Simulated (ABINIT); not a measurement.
# A GW chain in ABINIT: WS2 (Tungstenite), part 3 of 3

Aim: the G0W0 gap of WS2 (Tungstenite) on PBEsol, step by step.

ABINIT 10.8.3; PBEsol and many-body steps on it, plane waves. Known limits of the many-body steps: not at the basis limit; no spin-orbit coupling.

So far. Step 4 (Empty states on the mesh, 4×4×4 mesh, 204 bands): On this mesh the gap is 1.324 eV. The earlier step found 1.124 eV, so this mesh misses an edge. Step 5 (Screening, 4×4×4 mesh, 196 bands, screening to 179.6 eV): Local fields lower ε∞ by 14 %.

## Step 6: Self-energy, 4×4×4 mesh, 196 bands, screening to 179.6 eV

The self-energy is evaluated for the states that the input lists, and the levels follow from it, in one-shot runs by the linearised quasiparticle equation.

This step: G0W0 on PBEsol, plane waves, norm-conserving pseudopotentials.

run.abi

```
acell 3*1.0 Angstrom
rprim 
  1.579000000014 0.911636075086 6.163333333296
  -1.579000000014 0.911636075086 6.163333333296
  0.000000000000 -1.823272150090 6.163333333308
ntypat 2
znucl 74 16
natom 3
typat 1 2 2
xred 
  0.000000000000 0.000000000000 0.000000000000
  0.249700000000 0.249700000000 0.249700000000
  0.419000000000 0.419000000000 0.419000000000
pp_dirpath "pseudos"
pseudos "W.upf, S.upf"
ecut 31
ngkpt 4 4 4
nshiftk 1
shiftk 0 0 0
kptopt 1
chksymbreak 0
istwfk *1
occopt 1
irdwfk 1
optdriver 4
nband 196
gwcalctyp 0
ecutsigx 31
symsigma 1
nkptgw 13
kptgw 
  0.0000000000 0.0000000000 0.0000000000
  0.2500000000 0.0000000000 0.0000000000
  0.5000000000 0.0000000000 0.0000000000
  0.2500000000 0.2500000000 0.0000000000
  0.5000000000 0.2500000000 0.0000000000
  -0.2500000000 0.2500000000 0.0000000000
  0.5000000000 0.5000000000 0.0000000000
  0.2500000000 0.2500000000 0.2500000000
  0.5000000000 0.2500000000 0.2500000000
  -0.2500000000 0.2500000000 0.2500000000
  0.5000000000 0.5000000000 0.2500000000
  -0.2500000000 0.5000000000 0.2500000000
  0.5000000000 0.5000000000 0.5000000000
bdgw 
  7 17
  7 17
  7 17
  7 17
  7 17
  7 17
  7 17
  7 17
  7 17
  7 17
  7 17
  7 17
  7 17
ecuteps 6.6
irdscr 1
ppmodel 1
indata_prefix "in"
outdata_prefix "out"
tmpdata_prefix "tmp"
```

On the command line:

```console
OMP_NUM_THREADS=1 mpirun -n 4 abinit run.abi > log
```

Numbers of over 12 decimals in the logs are rounded to 6 here.

The log of the run:

```text
.Version 10.8.3 of ABINIT. v10.8.2 released Aug 2026.

 Symmetries : space group R3 m (#160); Bravais hR (rhombohedral)
[... echo of the input left out ...]
== DATASET  1 ==================================================================
-   mpi_nproc: 4, omp_nthreads: 1 (-1 if OMP is not activated)

--- !DatasetInfo
iteration_state: {dtset: 1, }
dimensions: {natom: 3, nkpt: 13, mband: 196, nsppol: 1, nspinor: 1, nspden: 1, mpw: 2976, }
cutoff_energies: {ecut:  31.0, pawecutdg:  -1.0, }
electrons: {nelect:   2.60000000E+01, charge:   0.00000000E+00, occopt:   1.00000000E+00, tsmear:   1.00000000E-02, }

 SIGMA: Calculation of the GW corrections

 Based on a program developped by R.W. Godby, V. Olevano, G. Onida, and L. Reining.
 Incorporated in ABINIT by V. Olevano, G.-M. Rignanese, and M. Torrent.
.Using double precision arithmetic ; gwpc =  8

[... cell and pseudopotentials left out ...]
--------------------------------------------------------------------------------

 ==== K-mesh for the wavefunctions ====
 Number of points in the irreducible wedge :    13
[... list of points left out ...]
 Together with  6 symmetry operations and time-reversal symmetry
 yields    64 points in the full Brillouin Zone.

 ==== Q-mesh for screening function ====
 Number of points in the irreducible wedge :    13
[... list of points left out ...]
 Together with  6 symmetry operations and time-reversal symmetry
 yields    64 points in the full Brillouin Zone.

 vcoul_init : cutoff-mode = AUXILIARY_FUNCTION
 q-points for optical limit:   1
     1)      0.000010    0.000020    0.000030
 setmesh: FFT mesh size selected  =    64x   64x   64
          total number of points  =       262144

 Number of electrons calculated from density =   26.0000; Expected =   26.0000
 average of density, n =  0.072378
 r_s =    1.4886
 omega_plasma =   25.9513 [eV]

 === KS Band Gaps ===
  >>>> For spin  1
   Minimum direct gap =   2.2897 [eV], located at k-point      :   0.5000  0.5000  0.5000
   Fundamental gap    =   1.3237 [eV], Top of valence bands at :   0.5000  0.5000  0.5000
                                       Bottom of conduction at :   0.2500  0.0000  0.0000
 SIGMA fundamental parameters:
 PLASMON POLE MODEL  1
 number of plane-waves for SigmaX                 2963
 number of plane-waves for SigmaC and W            289
 number of plane-waves for wavefunctions          2963
 number of bands                                   196
 number of independent spin polarizations            1
 number of spinorial components                      1
 number of k-points in IBZ                          13
 number of q-points in IBZ                          13
 number of symmetry operations                       6
 number of k-points in BZ                           64
 number of q-points in BZ                           64
 number of frequencies for dSigma/dE                 9
 frequency step for dSigma/dE [eV]                0.25
 number of omega for Sigma on real axis              0
 max omega for Sigma on real axis  [eV]           0.00
 zcut for avoiding poles [eV]                     0.10

 EPSILON^-1 parameters (SCR file):
 dimension of the eps^-1 matrix on file            289
 dimension of the eps^-1 matrix used               289
 number of plane-waves for wavefunctions          2963
 number of bands                                   196
 number of q-points in IBZ                          13
 number of frequencies                               2
 number of real frequencies                          1
 number of imag frequencies                          1

 matrix elements of self-energy operator (all in [eV])

 Perturbative Calculation

--- !SelfEnergy_ee
iteration_state: {dtset: 1, }
kpoint     : [   0.000,    0.000,    0.000, ]
spin       : 1
KS_gap     :    3.407
QP_gap     :    4.071
Delta_QP_KS:    0.664
data: !SigmaeeData |
     Band     E0 <VxcDFT>   SigX SigC(E0)      Z dSigC/dE  Sig(E)    E-E0       E
        7   1.756 -12.404 -17.644   4.243   0.743  -0.345 -13.145  -0.741   1.015
        8   5.907 -15.103 -17.975   2.278   0.777  -0.288 -15.565  -0.462   5.444
        9   5.907 -15.103 -17.975   2.278   0.777  -0.288 -15.565  -0.462   5.444
       10   7.163 -15.402 -17.606   1.574   0.782  -0.279 -15.895  -0.493   6.670
       11   7.163 -15.402 -17.606   1.574   0.782  -0.279 -15.895  -0.493   6.670
       12   7.894 -13.713 -16.488   1.762   0.782  -0.279 -14.505  -0.792   7.102
       13   8.228 -14.357 -15.775   0.940   0.787  -0.271 -14.733  -0.376   7.851
       14  11.635 -15.023 -10.420  -4.237   0.787  -0.271 -14.735   0.288  11.923
       15  11.635 -15.023 -10.420  -4.237   0.787  -0.271 -14.735   0.288  11.923
       16  11.998 -15.098 -10.628  -4.251   0.779  -0.283 -14.927   0.171  12.169
[...]
--- !SelfEnergy_ee
iteration_state: {dtset: 1, }
kpoint     : [   0.250,    0.000,    0.000, ]
spin       : 1
KS_gap     :    2.944
QP_gap     :    3.599
Delta_QP_KS:    0.654
data: !SigmaeeData |
     Band     E0 <VxcDFT>   SigX SigC(E0)      Z dSigC/dE  Sig(E)    E-E0       E
[...]
--- !SelfEnergy_ee
iteration_state: {dtset: 1, }
kpoint     : [   0.500,    0.000,    0.000, ]
spin       : 1
KS_gap     :    4.030
QP_gap     :    5.185
Delta_QP_KS:    1.154
data: !SigmaeeData |
     Band     E0 <VxcDFT>   SigX SigC(E0)      Z dSigC/dE  Sig(E)    E-E0       E
[...]
--- !SelfEnergy_ee
iteration_state: {dtset: 1, }
kpoint     : [   0.250,    0.250,    0.000, ]
spin       : 1
KS_gap     :    2.985
QP_gap     :    3.645
Delta_QP_KS:    0.661
data: !SigmaeeData |
     Band     E0 <VxcDFT>   SigX SigC(E0)      Z dSigC/dE  Sig(E)    E-E0       E
[...]
--- !SelfEnergy_ee
iteration_state: {dtset: 1, }
kpoint     : [   0.500,    0.250,    0.000, ]
spin       : 1
KS_gap     :    3.007
QP_gap     :    3.696
Delta_QP_KS:    0.689
data: !SigmaeeData |
     Band     E0 <VxcDFT>   SigX SigC(E0)      Z dSigC/dE  Sig(E)    E-E0       E
[...]
--- !SelfEnergy_ee
iteration_state: {dtset: 1, }
kpoint     : [  -0.250,    0.250,    0.000, ]
spin       : 1
KS_gap     :    2.686
QP_gap     :    3.371
Delta_QP_KS:    0.685
data: !SigmaeeData |
     Band     E0 <VxcDFT>   SigX SigC(E0)      Z dSigC/dE  Sig(E)    E-E0       E
[...]
--- !SelfEnergy_ee
iteration_state: {dtset: 1, }
kpoint     : [   0.500,    0.500,    0.000, ]
spin       : 1
KS_gap     :    3.803
QP_gap     :    4.994
Delta_QP_KS:    1.191
data: !SigmaeeData |
     Band     E0 <VxcDFT>   SigX SigC(E0)      Z dSigC/dE  Sig(E)    E-E0       E
[...]
--- !SelfEnergy_ee
iteration_state: {dtset: 1, }
kpoint     : [   0.250,    0.250,    0.250, ]
spin       : 1
KS_gap     :    2.547
QP_gap     :    3.189
Delta_QP_KS:    0.642
data: !SigmaeeData |
     Band     E0 <VxcDFT>   SigX SigC(E0)      Z dSigC/dE  Sig(E)    E-E0       E
[...]
--- !SelfEnergy_ee
iteration_state: {dtset: 1, }
kpoint     : [   0.500,    0.250,    0.250, ]
spin       : 1
KS_gap     :    3.463
QP_gap     :    4.147
Delta_QP_KS:    0.684
data: !SigmaeeData |
     Band     E0 <VxcDFT>   SigX SigC(E0)      Z dSigC/dE  Sig(E)    E-E0       E
[...]
--- !SelfEnergy_ee
iteration_state: {dtset: 1, }
kpoint     : [  -0.250,    0.250,    0.250, ]
spin       : 1
KS_gap     :    3.896
QP_gap     :    5.074
Delta_QP_KS:    1.177
data: !SigmaeeData |
     Band     E0 <VxcDFT>   SigX SigC(E0)      Z dSigC/dE  Sig(E)    E-E0       E
[...]
--- !SelfEnergy_ee
iteration_state: {dtset: 1, }
kpoint     : [   0.500,    0.500,    0.250, ]
spin       : 1
KS_gap     :    3.324
QP_gap     :    3.996
Delta_QP_KS:    0.672
data: !SigmaeeData |
     Band     E0 <VxcDFT>   SigX SigC(E0)      Z dSigC/dE  Sig(E)    E-E0       E
[...]
--- !SelfEnergy_ee
iteration_state: {dtset: 1, }
kpoint     : [  -0.250,    0.500,    0.250, ]
spin       : 1
KS_gap     :    3.408
QP_gap     :    4.139
Delta_QP_KS:    0.731
data: !SigmaeeData |
     Band     E0 <VxcDFT>   SigX SigC(E0)      Z dSigC/dE  Sig(E)    E-E0       E
[...]
--- !SelfEnergy_ee
iteration_state: {dtset: 1, }
kpoint     : [   0.500,    0.500,    0.500, ]
spin       : 1
KS_gap     :    2.290
QP_gap     :    2.851
Delta_QP_KS:    0.561
data: !SigmaeeData |
     Band     E0 <VxcDFT>   SigX SigC(E0)      Z dSigC/dE  Sig(E)    E-E0       E
[...]
13   9.461 -15.560 -16.356   0.425   0.784  -0.276 -15.850  -0.290   9.171
       14  11.751 -15.107 -10.491  -4.270   0.785  -0.274 -14.836   0.271  12.022
       15  11.751 -15.107 -10.491  -4.270   0.785  -0.274 -14.836   0.271  12.022
       16  11.836 -14.941 -10.541  -4.169   0.782  -0.279 -14.760   0.181  12.018
       17  11.836 -14.941 -10.541  -4.169   0.782  -0.279 -14.760   0.181  12.018

 New Fermi energy :        3.714601E-01 Ha ,    1.010794E+01 eV

 === QP Band Gaps ===
  >>>> For spin  1
   Minimum direct gap =   2.8511 [eV], located at k-point      :   0.5000  0.5000  0.5000
   Fundamental gap    =   1.8747 [eV], Top of valence bands at :   0.5000  0.5000  0.5000
                                       Bottom of conduction at :   0.2500  0.0000  0.0000

== END DATASET(S) ==============================================================
================================================================================

 -outvars: echo values of variables after computation  --------
           etotal      0.0000000000E+00
            nband         196
             nkpt          13
          spgroup         160
 [... the other variables as echoed above ...]

 Calculation completed.
```

Elapsed: 16 min, on 4 MPI ranks of Arm Neoverse V2, shared host; peak memory 5 GiB; 64 min of CPU time.

Numbers from this step:

* G0W0 gap on the mesh: 1.874 eV
* starting gap on the mesh: 1.324 eV
* k of the valence top: 0.5, 0.5, 0.5
* k of the conduction bottom: 0.25, 0, 0
* Z at the valence top: 0.784
* Z at the conduction bottom: 0.792
* least direct G0W0 gap on the computed points: 2.847 eV

The gap on the mesh goes from 1.32 eV to 1.87 eV, a correction of +0.55 eV. The start differs from the 1.12 eV found before because the two sample other k points.

Limits: finite bands, cutoff and mesh; no spin-orbit coupling. v1 is the top filled band, c1 the lowest empty one. Levels before and after the correction, in eV, zero at the valence-band top of each column:

```csv
,conduction bottom,valence top
Kohn-Sham,1.32,0.00
G0W0,1.87,0.00
```

```csv
,level,energy (eV)
Kohn-Sham,(0.25 0 0) v3,-2.637
Kohn-Sham,(0.25 0 0) v2,-1.936
Kohn-Sham,(0.25 0 0) v1,-1.621
Kohn-Sham,(0.25 0 0) c1,1.324
Kohn-Sham,(0.25 0 0) c2,2.007
Kohn-Sham,(0.25 0 0) c3,2.840
Kohn-Sham,(0.5 0.5 0.5) v3-v2,-2.265
Kohn-Sham,(0.5 0.5 0.5) v1,0.000
Kohn-Sham,(0.5 0.5 0.5) c1-c2,2.290
Kohn-Sham,(0.5 0.5 0.5) c3,2.375
G0W0,(0.25 0 0) v3,-2.923
G0W0,(0.25 0 0) v2,-2.394
G0W0,(0.25 0 0) v1,-1.724
G0W0,(0.25 0 0) c1,1.874
G0W0,(0.25 0 0) c2,2.616
G0W0,(0.25 0 0) c3,3.523
G0W0,(0.5 0.5 0.5) v3-v2,-2.457
G0W0,(0.5 0.5 0.5) v1,0.000
G0W0,(0.5 0.5 0.5) c1-c2,2.851
G0W0,(0.5 0.5 0.5) c3,2.847
```

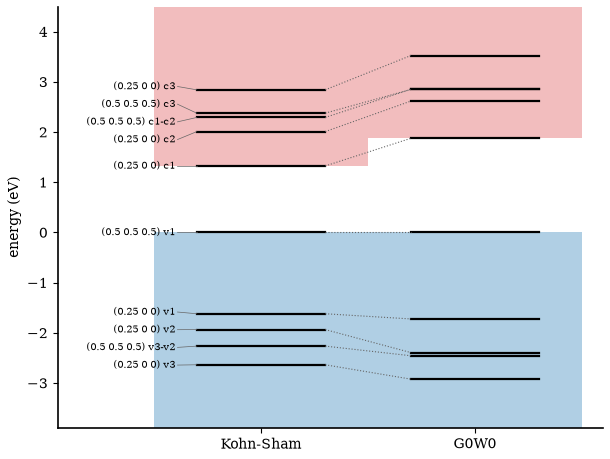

Levels before and after the correction. Shaded: valence and conduction bands.

## Step 7: Where the time went

Times are wall times on 4 MPI ranks of Arm Neoverse V2, shared host, good to a factor of about two.

```csv
step,time,share,memory (GiB)
ground state,61 s,4 %,0.62
bands along the symmetry lines,22 s,2 %,0.39
empty states on the mesh,79 s,5 %,2.2
screening,5.9 min,24 %,4.8
self-energy,16 min,65 %,5.0
```

## Step 8: What came out

```json
{
 "PBEsol gap": "0.97 eV, indirect",
 "G0W0 gap on the mesh": "1.87 eV",
 "G0W0 gap over the zone (rigid shift)": "1.52 eV",
 "GW settings": "4×4×4 mesh, 196 bands, screening to 179.6 eV, Godby-Needs plasmon pole",
 "known limits": "not at the basis limit; no spin-orbit coupling"
}
```

G0W0 moves the gap on the mesh from 1.32 eV to 1.87 eV (+0.55 eV), with Z of 0.78 and 0.79 at the edges. The mesh misses the band edges by 0.35 eV in all; a rigid shift gives 1.52 eV for the zone. Local fields lower the RPA ε∞ on this mesh from 11.88 to 10.20. The dearest step here is «self-energy». Bands and cutoff are finite, so the gap is not at the basis limit. The miss can reach some tenths of an eV and take either sign; the mesh is an error of its own. A denser mesh or path gives a starting gap of 0.97 eV: the GW mesh misses a band edge, so its gaps are not the fundamental one. The many-body steps are scalar-relativistic: spin-orbit coupling is not in them.

[Paths, hosts, dates, memory and timing lines, banners, echoed tables and standing remarks are left out of the program output.]

[Logs are printed without paths, hosts, clocks, repeated set-up lines and the standing remarks that a program may print on its own settings, such as how far it seeks lower states.]

[Runs of the session that timed out or met a known fault of the program may be left out.]

[Hosts, paths, dates, database ids (printed as entryN), source tags and the programs' standing remarks are cut or masked in the printed files.]

[G0W0 gaps are taken among the corrected bands and points alone; a level outside them can change the order at an edge.]

[Where the unnamed code stands beside ABINIT at settings called matched, ABINIT's density can come from a denser mesh and the files from another edition; pairs whose starting gaps differed by over 0.03 eV were left out, so agreement reads better than it is.]
